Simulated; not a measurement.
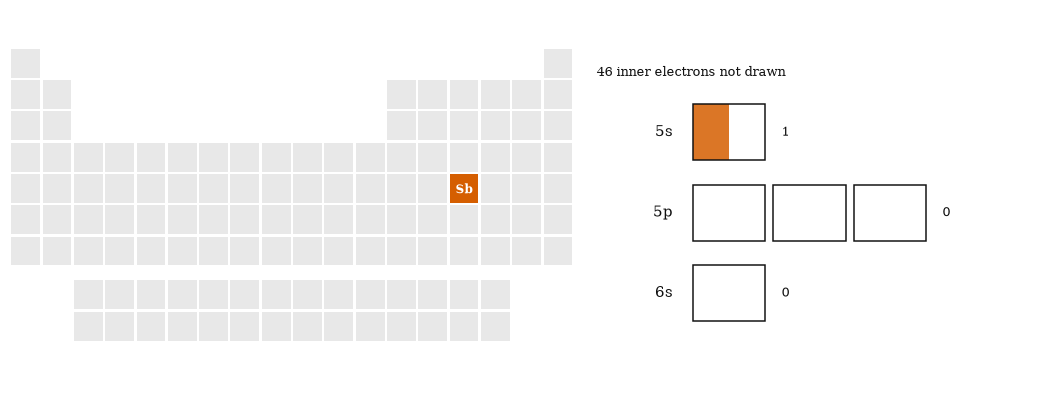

*Left, the place of antimony in the periodic table; right, the outer shells as the input fills them: a box for each of the 2l + 1 orbitals, shaded by the share of the shell that is filled, with the electron count at the right.*

**Sb⁴⁺: atomic calculation**

- system: the antimony ion Sb⁴⁺ in the configuration [Kr] 4d10 5s1.
- method: scalar-relativistic Kohn-Sham, PBE, spin-unpolarised, spherical densities, point nucleus (the in-house radial solver)

**Input file**
```
Z 51
configuration [Kr] 4d10 5s1 5p0 6s0
relativity scalar-relativistic
functional pbe,pbe
spin unpolarised
nucleus point
c 137.035999084
```

Energies in input and log are in hartree, lengths in bohr.

Hardware: 1 CPU thread, shared host.

Launched within a batch (the task file carries these settings):
```bash
python <driver script> task.json out
```

**Output**
```
1s      1   2.0000       -1115.32678156
2s      1   2.0000        -171.06701905
2p      1   6.0000        -153.73569531
3s      1   2.0000         -34.81308287
3p      1   6.0000         -29.16361844
3d      1  10.0000         -20.54461304
4s      1   2.0000          -7.04324232
4p      1   6.0000          -5.31199367
4d      1  10.0000          -2.78861785
5s      1   1.0000          -1.82954968
5p      1   0.0000          -1.43073044
6s      1   0.0000          -0.82074266
Etot -6478.033432766777
Ekin 6775.626411809946
Encl -15593.365404735523
Eh 2508.6394966039215
Exc -168.93393644512184
err 1.355540589977501e-09
it 15
```

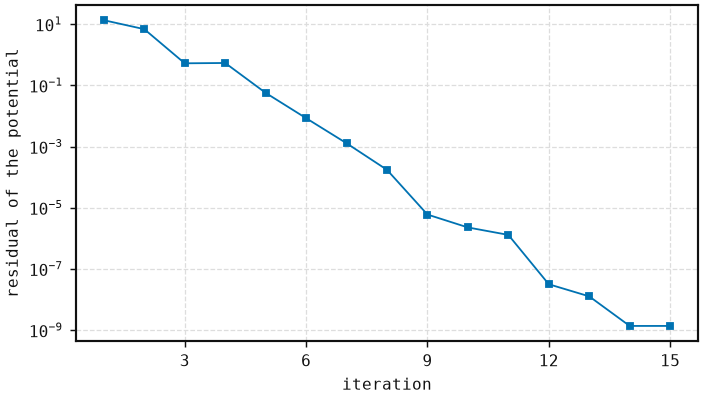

*Convergence: residual of the potential against the iteration.*

The residual falls almost steadily, with no more than small rises or pauses. It goes from 14 to 1.4×10⁻⁹ in 15 steps.

**Orbitals**

| orbital | occupation | energy (eV) | ⟨r⟩ (bohr) | outer maximum (bohr) |
| --- | --- | --- | --- | --- |
| 1s | 2 | −30349.6 | 0.02842 | 0.0183 |
| 2s | 2 | −4655.0 | 0.1226 | 0.104 |
| 2p | 6 | −4183.4 | 0.1071 | 0.0830 |
| 3s | 2 | −947.312 | 0.3305 | 0.300 |
| 3p | 6 | −793.582 | 0.3287 | 0.293 |
| 3d | 10 | −559.047 | 0.3054 | 0.244 |
| 4s | 2 | −191.656 | 0.7900 | 0.723 |
| 4p | 6 | −144.547 | 0.8503 | 0.762 |
| 4d | 10 | −75.882 | 1.011 | 0.845 |
| 5s | 1 | −49.785 | 1.951 | 1.77 |
| 5p | 0 | −38.932 | 2.237 | 2.02 |
| 6s | 0 | −22.334 | 3.862 | 3.78 |

**Slater integrals of the outer shells (hartree)**

```tsv
integral	value
F0(5s,5s)	0.4607
F0(5s,4d)	0.5566
G2(5s,4d)	0.0780
F0(5s,4p)	0.5705
G1(5s,4p)	0.0428
F0(5s,4s)	0.5756
G0(5s,4s)	0.0292
F0(5s,5p)	0.4274
G1(5s,5p)	0.2870
F0(4d,4d)	0.8933
F2(4d,4d)	0.4516
F4(4d,4d)	0.2986
F0(4d,4p)	0.9651
F2(4d,4p)	0.4882
G1(4d,4p)	0.6204
G3(4d,4p)	0.3831
F0(4d,4s)	0.9932
G2(4d,4s)	0.4692
F0(4d,5p)	0.4956
F2(4d,5p)	0.1492
```

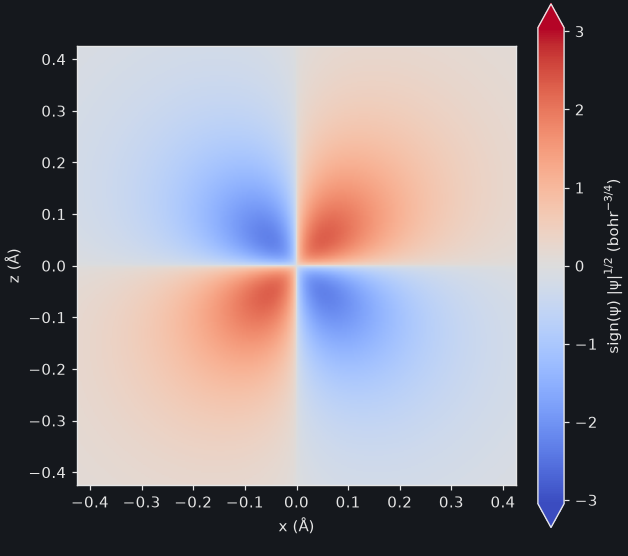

*One occupied orbital is shown. In the xz plane through the nucleus, the colour gives the signed square root of ψ. (1 bohr = 0.529 Å.) The radial function comes from the spherical calculation and is multiplied by a real spherical harmonic; the overall sign is chosen so that the largest lobe of P(r) is positive; at the scalar-relativistic level it is the large component.*

It is 3d(xz). It has the nodal planes xy and yz and no radial node. The maximum of P² lies at 0.244 bohr, ⟨r⟩ = 0.305 bohr, 90 % of the charge lies within 0.481 bohr, and the eigenvalue is −559.0 eV, with 10 electrons in the shell.

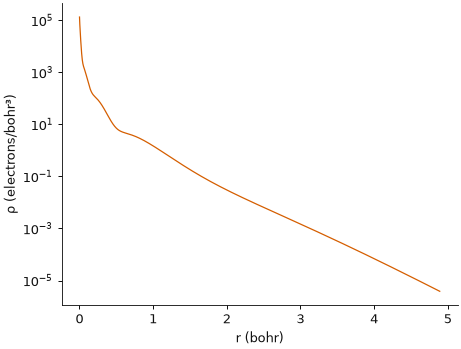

*The electron density ρ(r) on a logarithmic scale.*

The density falls from 140000 electrons/bohr³ at the inner end (r = 0.00098 bohr) to 0.001 at r = 3.13 bohr, a common measure of the size of an atom or ion. The highest occupied orbital, 5s (⟨r⟩ = 1.95 bohr, −49.8 eV), is also the most diffuse and sets the fall-off far out: over the last part drawn ln ρ falls by 3.2 per bohr, against 2√(−2ε) = 3.8 for the pure exponential. The steps in the slope mark the shells; the radial density has its minima at 0.039, 0.17 and 0.55 bohr.

**Summary**

- outcome: converged
- total energy: −6478.0334 hartree
- kinetic energy: 6775.6264 hartree
- electron–nucleus energy: −15593.3654 hartree
- Hartree energy: 2508.6395 hartree
- exchange–correlation energy: −168.933936 hartree
- radius at density 0.001 e/bohr³: 3.13 bohr
- SCF iterations: 15

Time and hardware: the run behind this took 0.14 s (wall time) on one thread (processor not recorded).
